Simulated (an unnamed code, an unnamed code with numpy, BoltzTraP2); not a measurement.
## TlNO2: Seebeck coefficient, 300 K against p-type doping, fitted and tested on a withheld row

System: TlNO2, 1 Tl, 1 N and 2 O in the cell. Cell as run: a = 3.430, b = 4.493, c = 4.493 Å, angles 79.0, 91.3, 88.4°, 4 atoms. From the study “TlNO2: band edges, effective masses and transport”.

Method: DFT PBEsol, scalar-relativistic, plane waves, PAW (unnamed code). Settings shared by all rows: cutoff 420 eV. Semilocal functionals usually give gaps that are too small, and light masses that are too light along with them. Spin–orbit coupling is left out, which can shift and split bands of the heavier elements.

Boltzmann transport in rigid bands with a constant relaxation time, without phonon drag. Mean of the diagonal.

The table, with one value held back:

```csv
p-type doping (cm⁻³),"Seebeck coefficient, 300 K (μV/K)"
1.000e17,?
1.000e18,622.9
3.000e18,528.3
1.000e19,424.6
3.000e19,330.3
1.000e20,228.1
1.000e21,62.8
```

Fit the rows given and predict the Seebeck coefficient, 300 K at p-type doping = 1.000e17 cm⁻³.

**Law.** For a non-degenerate semiconductor the Seebeck coefficient moves by (k/e) ln 10 = 198 μV/K for each decade of carriers, a straight line in log10 n. Only rows with |S| over 200 μV/K (a picked bound, near the onset of degeneracy) and past any maximum of |S| are used. In symbols, S = c0 + c1 log10 n, with Seebeck coefficient, 300 K in μV/K.

**Fit.** Least squares on 5 rows: the means are 18.9908 for log10 n and 426.84 for the value; the sums about the means are Sxx = 2.50063 and Sxy = -493.913. So c1 = Sxy/Sxx = -197.515 and c0 = 426.84 − c1 × 18.9908 = 4177.81.

```csv
p-type doping (cm⁻³),log10 n,computed,fit,computed − fit
1.000e18,18,622.9,622.54,0.36
3.000e18,18.477,528.3,528.33,-0.03
1.000e19,19,424.6,425.03,-0.43
3.000e19,19.477,330.3,330.81,-0.51
1.000e20,20,228.1,227.51,0.59
```

The slope is -198 μV/K a decade, 100 % of the non-degenerate 198.

**Prediction.** At p-type doping = 1.000e17 cm⁻³, log10 n = 17, so the law predicts 820.06 μV/K. The computed value is 821.3 μV/K, 1.24 above the prediction (0.2 % of it). The row lies beyond the fitted rows, so this is an extrapolation. The miss is 2.9 times the rms residual of the fit, 0.43.

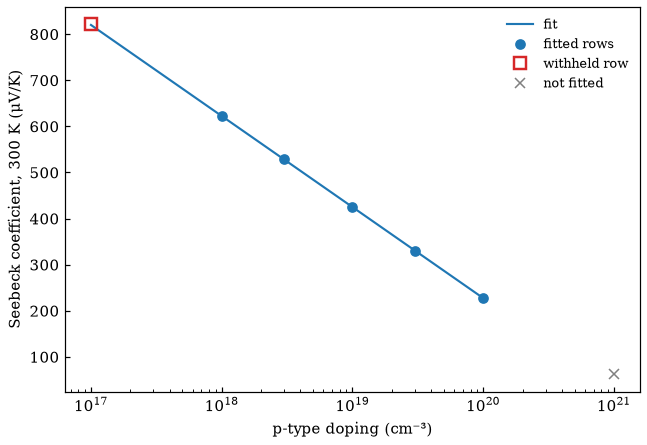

The rows, the fitted law and the withheld row.

Measured cost of this study's runs, whether or not they are used above (unnamed code, PBEsol, TlNO2, 4 atoms, cutoff 420 eV), all on 2 threads of AMD EPYC 9R45 (Zen 5), shared host:

| run | k-mesh | dense mesh | runs | wall time |
| --- | --- | --- | --- | --- |
| SCF | 6×4×4 | – | 1 | 1 s |
| cell relaxation | 6×6×4 | – | 1 | 23 s |
| cell relaxation | 8×6×6 | – | 2 | 60 to 70 s each |
| SCF, dense-mesh levels and bands, from a saved state | 8×6×6 | 10×8×8 | 1 | 7.1 s |
| SCF and states at listed k-points, from a saved state | 8×6×6 | – | 1 | 3.8 s |

[Launcher and loader lines and one remark on files are left out of these logs.]

[Logs are printed without paths, hosts, clocks, repeated set-up lines and the standing remarks that a program may print on its own settings, such as how far it seeks lower states.]

[Hosts, paths, dates, database ids (printed as entryN), source tags and the programs' standing remarks are cut or masked in the printed files.]
